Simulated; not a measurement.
## AgBr (Bromargyrite): a many-body input that goes wrong, and its mend

A first try at the G0W0 gap of AgBr (Bromargyrite), what the program said, and an input that works.

Main program and level: unnamed code; G0W0 on PBE, plane waves, PAW; PAW set soft_1.

In doubt: one-shot GW on d or f shells is unsure, so the values of those runs are not to be relied on.

## Step 1: The starting structure

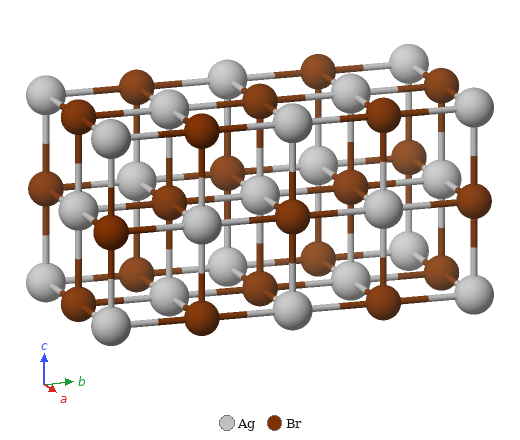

The cell as given, slightly off an axis (silver light grey, bromine brown). 1×2×1 cells are drawn. This picture shows the conventional cell, with its axes. Some periodic images of atoms are drawn too.

The cell and positions come from the Crystallography Open Database and are kept as given unless a step says otherwise.

## Step 2: First try

Input file input.yaml:

```yaml
crystal:
  lattice:
    - [0.0, 2.88725, 2.88725]
    - [2.88725, 0.0, 2.88725]
    - [2.88725, 2.88725, 0.0]
  atoms:
    - { symbol: Ag, position: [0.0, 0.0, 0.0] }
    - { symbol: Br, position: [0.5, 0.5, 0.5] }
kpoints:
  mp_grid: { grid: [4, 4, 4] }
hamiltonian:
  xc: pbe
  pseudopotentials: { kind: paw, paw: { folder: soft_1 } }
scf:
  occupations: { method: fixed }
gw:
  n_empty_bands: 50
  ecut_chi: 10
  qp_bands: [v2, c2]
  qp_kpoints: band_edges
  screening: { model: contour_deformation }
```

Run with:

```console
> dft run input.yaml --threads 3 --pin off --max-ram 92160MiB --backend cuda --events-out ev --progress --plain --runs-dir out --devices 1 --max-vram 13GiB
```

Numbers of over 12 decimals in the logs are rounded to 6 here.

Log:

```text
GPUs: using 1 of 1 available (devices: 1).
Engine: dft, x86_64-unknown-linux-gnu
Pseudopotentials: kind: paw
Pseudopotential: Ag, paw, valence charge 19, recommended cutoff 420 eV (normal), soft_1/Ag.paw
Pseudopotential: Br, paw, valence charge 7, recommended cutoff 420 eV (normal), soft_1/Br.paw
Functional definition: PBE
  parameter kappa = 0.804
  parameter beta = 0.066725
  exchange = pbe_x(kappa = kappa, mu = beta*pi^2/3)
  correlation = pbe_c(beta = beta)
device memory: the entry about to start is reckoned to put 0.8 GiB on a device that reports 52.2 GiB free (of which the cap on the GPU budget leaves the run 13.0 GiB)
GPU FFT provider: cuFFT
GPU libraries: cuBLAS 13.8.2, cuFFT 12.4.0, cuSOLVER 12.3.4
Crystal: 2 atoms, lattice volume = 48.137 Å³
Basis set: ecut = 420 eV, 941 PW (Γ)
Bands: 17, of which v1, the nominal top of the filled ones, is band 13 counted from 1 (12 counted from 0)
Symmetry: 48 space group operations
Space group: Fm-3m (ITA 225), of the structure as read, at distance tolerance 3.6e-5 Å
k-points: 8 of 64
Non-local potential: Ag, projectors of the file, l = 0: 3, l = 1: 2, l = 2: 2, l = 3: 1
Non-local potential: Br, projectors of the file, l = 0: 2, l = 1: 2, l = 2: 2
PAW form: soft (Blöchl's): semilocal exchange-correlation on the pseudo side does not see the compensation charge
PAW one-centre angular grid: Ag, 590 points (default); XC on 64 Gauss nodes
PAW one-centre angular grid: Br, 110 points (default); XC on 64 Gauss nodes
Initial density: superposition of atomic densities (chi_scale 0.1, normalization cell, long waves kept (reshape's long-wave potential 0.00 eV rms))
Initial wavefunctions: pseudopotential atomic-orbital guess
GPU buffer pool allocated for 27000 grid points (all kernels)
GPU transforms: local potential and band sums: pruned to the plane-wave sphere, on 27×27×27
Functional: x = pbe(κ = 0.804, μ = 0.219515), c = pbe(β = 0.066725)
SCF iter   1: F=—  HF=-10374.782537 eV  |F-HF|=—  |Δ(HF+E_count)|=         —  Δρ=4.36e-2  dr2=1.15e0  ethr=3.10e-3  ⟨swp⟩=4.1  Hψ=524  notcnv=0  defer=3
preconditioner: auto → none  [insulator: Δε(μ)=0.742 eV  Ē_g=11.025 eV  n_scr=14 (ndim 8)  ℏωp=22.7 eV  f_vac=0.009  ε∞_Penn≈5.2]
SCF iter   2: F=—  HF=-10374.490594 eV  |F-HF|=—  |Δ(HF+E_count)|=   2.92e-1  Δρ=2.65e-2  dr2=2.91e-1  ethr=3.10e-3  ⟨swp⟩=3.2  Hψ=328  notcnv=0  defer=11
SCF iter   3: F=—  HF=-10374.407343 eV  |F-HF|=—  |Δ(HF+E_count)|=   8.33e-2  Δρ=5.10e-3  dr2=4.10e-3  ethr=1.12e-3  ⟨swp⟩=2.1  Hψ=263  notcnv=0  defer=14
SCF iter   4: F=—  HF=-10374.410257 eV  |F-HF|=—  |Δ(HF+E_count)|=   2.91e-3  Δρ=1.72e-3  dr2=1.01e-3  ethr=1.58e-5  ⟨swp⟩=2.9  Hψ=222  notcnv=0  defer=14
SCF iter   5: F=—  HF=-10374.410116 eV  |F-HF|=—  |Δ(HF+E_count)|=   1.41e-4  Δρ=2.92e-4  dr2=5.34e-5  ethr=3.88e-6  ⟨swp⟩=3.0  Hψ=258  notcnv=0  defer=14
SCF iter   6: F=—  HF=-10374.410106 eV  |F-HF|=—  |Δ(HF+E_count)|=   9.98e-6  Δρ=1.53e-4  dr2=1.42e-5  ethr=2.05e-7  ⟨swp⟩=2.1  Hψ=209  notcnv=0
SCF iter   7: F=—  HF=-10374.410102 eV  |F-HF|=—  |Δ(HF+E_count)|=   4.15e-6  Δρ=3.86e-5  dr2=9.33e-7  ethr=5.48e-8  ⟨swp⟩=2.1  Hψ=180  notcnv=0
SCF iter   8: F=-10374.410102 eV  HF=-10374.410102 eV  |F-HF|=1.83e-8  |Δ(HF+E_count)|=   2.72e-7  Δρ=6.06e-6  dr2=1.96e-8  ethr=3.85e-10  ⟨swp⟩=5.1  Hψ=523  notcnv=0
SCF 1 converged in 8 iterations: F = -10374.410102 eV  dr2 = 1.96e-8
[...]
device memory: the entry about to start is reckoned to put 1.2 GiB on a device that reports 51.5 GiB free (of which the cap on the GPU budget leaves the run 13.0 GiB)
NSCF: frozen V_eff on 8 k-points
[...]
device memory: the entry about to start is reckoned to put 1.3 GiB on a device that reports 51.6 GiB free (of which the cap on the GPU budget leaves the run 13.0 GiB)
NSCF: frozen V_eff on 8 k-points
G₀W₀ screening: q 1/8
[... further progress lines ...]
device memory: the entry about to start is reckoned to put 0.3 GiB on a device that reports 49.1 GiB free (of which the cap on the GPU budget leaves the run 13.0 GiB)
NSCF: frozen V_eff on 1 k-points
SCF converged after 8 iterations
Free energy (F): -10374.410102 eV
Harris-Foulkes:  -10374.410102 eV  (|F-HF|=1.83e-8)
Internal energy: -10374.410102 eV  (E = F + TS)
E sigma→0 (E₀):  -10374.410102 eV
Fermi energy:    7.895365 eV
--- Per-component energies (eV) ---
  E_band       = -367.976529
  E_kinetic    = 600.532174
  E_local      = -3221.662880  (includes V_loc(G=0)·N_el)
  E_nonlocal   = 85.708767
  E_hartree    = 1492.397414
  E_xc         = -354.179144
  E_vxc        = -307.801339  (∫ρ·V_xc dr)
  E_paw        = -6272.005539  (= ΣΔE_a)
  E_vpaw       = -509.537666  (= ΣTr[D̂ρ^β])
  E_aug_tail   = 0.000363  (compensation charges beyond the density's cutoff)
  E_ewald      = -2705.201259
  E_smearing   = -0.000000  (= −TS)
  E_closure    = 0.000000  (closes the sum)
  Σ components = -10374.410102   (vs F -10374.410102, Δ=0.00e0)
--- Band table (eV; the first three rows and the last of 8) ---
  k-point 0: bands = [... 9 lower, 5.1626, 6.0310, 6.0310, 6.0310, 8.5655, 17.8173, 17.8173, 17.8173]
  k-point 1: bands = [... 9 lower, 5.3050, 5.6349, 7.1528, 7.1528, 10.7507, 15.0484, 16.1293, 16.1293]
  k-point 2: bands = [... 9 lower, 5.4551, 5.7901, 7.8954, 7.8954, 11.6754, 14.3813, 14.6883, 14.6883]
  k-point 7: bands = [... 9 lower, 5.5624, 5.6582, 5.6582, 6.4076, 11.6511, 15.0285, 15.5660, 15.5660]
--- G₀W₀: contour deformation, 7 samples at zero and on the imaginary axis and 3 off it, 64 q-points, 50 empty bands' worth ---
  eigenvalues of the whole cell's RPA ε∞ on this k-mesh (on a slab, of 1 + 4πα/V) = 7.1993, 7.1993, 7.1993; static W/v taken at q = 0 is 0.138902
  bands read: the sum over 63 bands ends inside a degenerate multiplet in 1 slot, whose members it reads at an even weight; the widest, k=1: bands 63 to 64 (counted from 1) at 1/2 each
  gw.qp_kpoints: band_edges: 8 of 8 stored k-points solved, in 2 passes; an edge of the gap read off the rows below is read off those points alone
  `?` marks the rows in doubt; gw_qp.tsv's column doubts and the gw_qp event give each row's grounds
    ik  band        ε_KS         Σx   Σc(E_QP)       V_xc       Z   E_QP_lin       E_QP  E_QP is
     0    12      6.0310   -19.7639     3.1490   -16.1937  0.8005     5.6064     5.6099  root
     0    13      6.0310   -19.7639     3.1490   -16.1937  0.8005     5.6064     5.6099  root
     0    14      8.5655    -8.4430    -3.1767   -12.5826  0.8294     9.5394     9.5283  root
     0    15     17.8173    -7.9087    -4.1322   -12.8013  0.7956    18.5965    18.5777  root
     1    12      7.1528   -26.3731     3.3750   -22.0823  0.8086     6.2221     6.2371  root
     1    13      7.1528   -26.3731     3.3750   -22.0823  0.8086     6.2221     6.2371  root
     1    14     10.7507    -9.4356    -3.2925   -13.6949  0.8225    11.7317    11.7175  root
     1    15     15.0484    -6.9107    -4.1002   -11.9056  0.8116    15.9660    15.9431  root
     2    12      7.8954   -28.2990     3.3027   -24.0137  0.8153     6.8970     6.9128  root
     2    13      7.8954   -28.2990     3.3027   -24.0137  0.8153     6.8970     6.9128  root
     2    14     11.6754    -5.8272    -3.4305    -9.8948  0.8272    12.3180    12.3124  root
     2    15     14.3813   -10.1348    -4.5865   -16.2318  0.7567    15.8896    15.8918  root
     3    12      6.0816   -26.5966     3.7713   -21.7785  0.7962     5.0102     5.0348  root
     3    13      6.2838   -28.6627     3.6242   -23.8078  0.7933     5.0184     5.0531  root
[...]
6    12      5.5549   -35.3165     4.9188   -28.5441  0.7821     3.5984     3.7013  root ?
     6    13      5.6457   -35.4782     4.9490   -28.7043  0.7761     3.7102     3.8208  root ?
[...]
6    15     14.9788    -8.6624    -3.7127   -12.7398  0.8151    15.3456    15.3435  root
     7    12      5.6582   -31.6623     4.4699   -25.6458  0.7858     4.0475     4.1117  root
     7    13      6.4076   -28.0959     3.6161   -23.3102  0.7952     5.2069     5.2381  root
     7    14     11.6511   -10.7597    -3.3799   -15.3563  0.8144    12.8884    12.8678  root
     7    15     15.0285    -6.2974    -4.0807   -11.4134  0.8017    16.0852    16.0638  root
```

Elapsed: 8 s, on 1 × NVIDIA H100 80GB HBM3 (shared by 6 runs) with 3 threads of AMD EPYC 7R13 (Zen 3), shared host; peak memory 0.98 GiB.

In the SCF lines HF is the Harris–Foulkes energy and dr2 the Hartree energy of the density residual, in eV; the loop may stop once dr2 is under the threshold and the program's other checks hold. Hψ counts applications of the Hamiltonian.

Q: What is the fault?

The run ended normally, though the input holds a fault or crude settings.

The fault: screening cutoff of a few eV. Such a cutoff keeps only a few plane waves in the dielectric matrix, so local fields and the Coulomb hole are lost.

It printed a gap of 2.62 eV, which is an artefact of the settings.

## Step 3: A better input

G0W0 replaces the xc potential by the self-energy, built once from these orbitals. Only a window of levels is corrected, while the sums run over the empty bands that the input names. This step takes PAW set soft_1 files.

Changes to input.yaml since step 2:

```diff
@@ -17,3 +17,3 @@
   n_empty_bands: 50
-  ecut_chi: 10
+  ecut_chi: 60
   qp_bands: [v2, c2]
```

Log:

```text
GPUs: using 1 of 1 available (devices: 1).
[...]
GPU FFT provider: cuFFT
GPU libraries: cuBLAS 13.8.2, cuFFT 12.4.0, cuSOLVER 12.3.4
Crystal: 2 atoms, lattice volume = 48.137 Å³
Basis set: ecut = 420 eV, 941 PW (Γ)
Bands: 17, of which v1, the nominal top of the filled ones, is band 13 counted from 1 (12 counted from 0)
[... 1 set-up line as in the run before ...]
[...]
k-points: 8 of 64
[...]
GPU buffer pool allocated for 27000 grid points (all kernels)
[...]
SCF iter   1: F=—  HF=-10374.782537 eV  |F-HF|=—  |Δ(HF+E_count)|=         —  Δρ=4.36e-2  dr2=1.15e0  ethr=3.10e-3  ⟨swp⟩=4.1  Hψ=524  notcnv=0  defer=3
[...]
SCF iter   8: F=-10374.410102 eV  HF=-10374.410102 eV  |F-HF|=1.83e-8  |Δ(HF+E_count)|=   2.72e-7  Δρ=6.06e-6  dr2=1.96e-8  ethr=3.85e-10  ⟨swp⟩=5.1  Hψ=523  notcnv=0
SCF 1 converged in 8 iterations: F = -10374.410102 eV  dr2 = 1.96e-8
[...]
0    12      6.0310   -19.7639     3.0759   -16.1937  0.7520     5.5312     5.5367  root
     0    13      6.0310   -19.7639     3.0759   -16.1937  0.7520     5.5312     5.5367  root
     0    14      8.5655    -8.4430    -3.6964   -12.5826  0.8045     9.0108     9.0087  root
     0    15     17.8173    -7.9087    -4.3355   -12.8013  0.7733    18.3865    18.3744  root
     1    12      7.1528   -26.3731     3.7989   -22.0823  0.7587     6.6563     6.6609  root
     1    13      7.1528   -26.3731     3.7989   -22.0823  0.7587     6.6563     6.6609  root
     1    14     10.7507    -9.4356    -3.7176   -13.6949  0.7942    11.2968    11.2924  root
     1    15     15.0484    -6.9107    -4.4878   -11.9056  0.7804    15.5632    15.5555  root
[...]
6    12      5.5549   -35.3165     5.9732   -28.5441  0.7251     4.7374     4.7558  root
     6    13      5.6457   -35.4782     6.0286   -28.7043  0.7171     4.8828     4.9004  root
     6    14      9.5228    -7.7801    -3.9585   -12.2809  0.8005    10.0687    10.0651  root
     6    15     14.9788    -8.6624    -3.6944   -12.7398  0.7958    15.3644    15.3618  root
[key lines of the parts left out:]
SCF converged after 8 iterations
Free energy (F): -10374.410102 eV
Fermi energy:    7.895365 eV
```

It took 5.8 s on 1 × NVIDIA H100 80GB HBM3 (shared by 6 runs) with 3 threads; peak memory 0.98 GiB.

This step gave:

| Item | Value |
| --- | --- |
| bands summed | 63 |
| RPA ε∞ on this mesh (eigenvalues) | 6.711, 6.711, 6.711 |
| plane waves in the screening matrix | 59 |
| q-points in the mesh | 64 |
| G0W0 gap on the mesh | 1.544 eV |
| k of the valence top | 0, 0, -0.5 |
| k of the conduction bottom | 0, 0, 0 |
| starting gap on the mesh | 0.6701 eV |
| Z at the valence top | 0.7659 |
| Z at the conduction bottom | 0.8045 |
| least direct G0W0 gap on the computed points | 3.472 eV |

The gap on the mesh goes from 0.67 eV to 1.54 eV, a correction of +0.87 eV. Between the two edge states, bare exchange in place of the xc potential would open the gap by 8.42 eV, and correlation takes back 7.55 eV.

## Step 4: Summary of results

* first try: converged after 8 s
* better run: G0W0 gap on the mesh 1.54 eV (4×4×4 mesh, 50 empty bands, screening to 60 eV, PAW set soft_1 files)

**Reading.** The second run differs in: screening cutoff (eV). Bands and cutoff are finite, so the gap is not at the basis limit. The miss can reach some tenths of an eV and take either sign; the mesh is an error of its own. The 4×4×4 mesh is coarse for this cell (its supercell is 16 Å along the shortest edge). The RPA ε∞ on it, from the PBE start, is 6.71; such meshes misread the long-range screening, most where the gap is narrow. A d shell, filled or nearly so, lies near the gap. One-shot GW converges very slowly in bands there, not always from below, and on a semilocal start the gap tends to come out low; starts rich in exact exchange can overshoot instead. The many-body steps are scalar-relativistic: spin-orbit coupling is not in them.

[Paths, hosts, dates, memory and timing lines, banners, echoed tables and standing remarks are left out of the program output.]

[Logs are printed without paths, hosts, clocks, repeated set-up lines and the standing remarks that a program may print on its own settings, such as how far it seeks lower states.]

[Runs of the session that timed out or met a known fault of the program may be left out.]

[Cells called generated may have been cut or substituted from an entry of the Crystallography Open Database or the Materials Project.]

[Hosts, paths, dates, database ids (printed as entryN), source tags and the programs' standing remarks are cut or masked in the printed files.]
